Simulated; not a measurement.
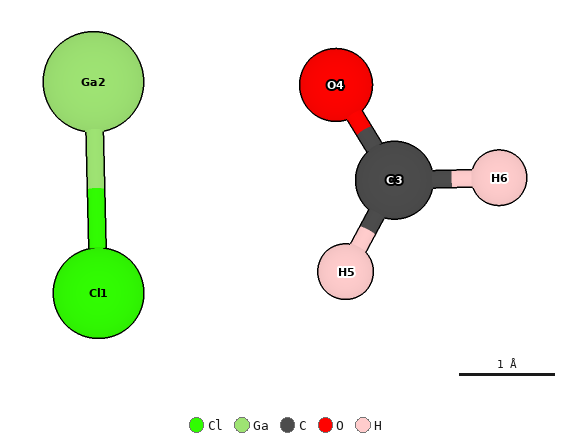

Figure 1. The structure as given in the input (ball-and-stick view, seen at a tilt; atoms are numbered from 1 in the order of the input). Sticks mark near contacts.

**CH₂ClGaO (charge +1): single-point calculation**

CH₂ClGaO, charge +1, multiplicity 6, computed with UKS r2SCAN50-d3bj/6-31G.

Some settings of this run were made unusual or wrong on purpose. The geometry comes from this level: PBE0-D4/def2-TZVP. Figures and captions count atoms from 1; the log counts them from 0 in places.

Input file
```yaml
crystal:
  periodic: [false, false, false]
  atoms:
    - {symbol: Cl, position_ang: [-0.445451, -2.179121, 0.848271]}
    - {symbol: Ga, position_ang: [-2.195724, -0.943085, 0.091201]}
    - {symbol: C, position_ang: [0.688603, 0.760123, -0.242203]}
    - {symbol: O, position_ang: [-0.489769, 0.889657, -0.455161]}
    - {symbol: H, position_ang: [1.091532, -0.164669, 0.202665]}
    - {symbol: H, position_ang: [1.393008, 1.572996, -0.491073]}
basis:
  gaussian: {orbitals: 6-31G}
total_charge: 1
magnetization: {spin_polarized: true, initial_magnetization: 5}
hamiltonian: {xc: {name: r2SCAN50}, dispersion: d3bj, pseudopotentials: {relativity: scalar}}
output: {forces: true}
```

Machine: 2 threads of Arm Neoverse V1, 23 GiB of memory available, shared host.

Run as:
```bash
dft run in.yaml --threads 2 --pin off --events-out ev --progress --plain --max-ram 4352MiB
```

What the program printed
```
Warning: the engine holds no damping parameters fitted to this dispersion correction and functional, so the run takes those fitted to r2scan50 beside the three-body term, which d3bj leaves out (hamiltonian.dispersion, under Limitations)
Functional definition: r2SCAN50
  name "r2SCAN50"
  cite "Bursch, Neugebauer, Ehlert & Grimme, J. Chem. Phys. 156, 134105 (2022) doi:10.1063/5.0086040"
  cite "Furness, Kaplan, Ning, Perdew & Sun, J. Phys. Chem. Lett. 11, 8208 (2020) doi:10.1021/acs.jpclett.0c02405"
  cite "Furness, Kaplan, Ning, Perdew & Sun, J. Phys. Chem. Lett. 11, 9248 (2020) doi:10.1021/acs.jpclett.0c03077"
  parent r2scan
  parameter a = 0.5
  parameter k0 = 0.174
  parameter k1 = 0.065
  parameter a1 = 4.9479
  exchange = (1 - a)*r2scan_x(k0 = k0, k1 = k1, a1 = a1) + a*exact_x
  correlation = r2scan_c
663 factors; integrals over basis functions are off by at most 2.7e-4 eV
mean field evaluation 1: about -68417.1652 eV, gradient 4.8e1 eV
mean field evaluation 2: about -68292.1006 eV, gradient 1.2e2 eV
mean field evaluation 4: about -68433.7048 eV, gradient 6.4e0 eV
mean field evaluation 8: about -68434.0264 eV, gradient 7.4e-1 eV
mean field evaluation 16: about -68434.0367 eV, gradient 1.4e-3 eV
mean field evaluation 32: about -68434.0367 eV, gradient 6.5e-5 eV
mean field -68434.03672072 eV, -2514.9044632302 hartree, gradient 1.6e-7 eV, S^2 8.761901; 4 other end points of the search recorded, 0 dependent functions left out
the calculation of the forces begins
reference -68434.03673283 eV, -2514.9044636753 hartree; 34, 29 occupied and 30, 35 virtual orbitals, 663 factors
Total energy: -68434.08990766 eV, -2514.9064178144 hartree
Relativity: scalar
Atom 0 at    -0.445451    -2.179121     0.848271 Å, force     1.618143    -1.499956     0.850925 eV/Å
Atom 1 at    -2.195724    -0.943085     0.091201 Å, force    -1.630985     1.813364    -0.985081 eV/Å
Atom 2 at     0.688603     0.760123    -0.242203 Å, force     9.465654    -0.283771     1.391070 eV/Å
Atom 3 at    -0.489769     0.889657    -0.455161 Å, force    -8.887672    -0.231721    -1.095398 eV/Å
Atom 4 at     1.091532    -0.164669     0.202665 Å, force    -0.134772     0.798619    -0.355917 eV/Å
Atom 5 at     1.393008     1.572996    -0.491073 Å, force    -0.430369    -0.596535     0.194402 eV/Å
Dipole moment:     0.199406    -0.313220     0.159256 e Å
```

Outcome

```csv
quantity,value
outcome,converged
total energy,−68434.0899 eV
mean-field energy,−68434.0367 eV
dispersion energy,−0.0532 eV
⟨S²⟩,8.762
SCF solution under orbital rotations,stable
largest force (length of the vector),9.572 eV/Å
wall time,26 s (CPU time 50 s)
peak memory,0.27 GiB
```

What went wrong

A setting was made wrong on purpose: spin. The program still converged, but the numbers can't be taken as results for the intended system. Warnings of the run: the dispersion correction has no parameters fitted for this combination and takes those fitted for R2SCAN50 with other terms.
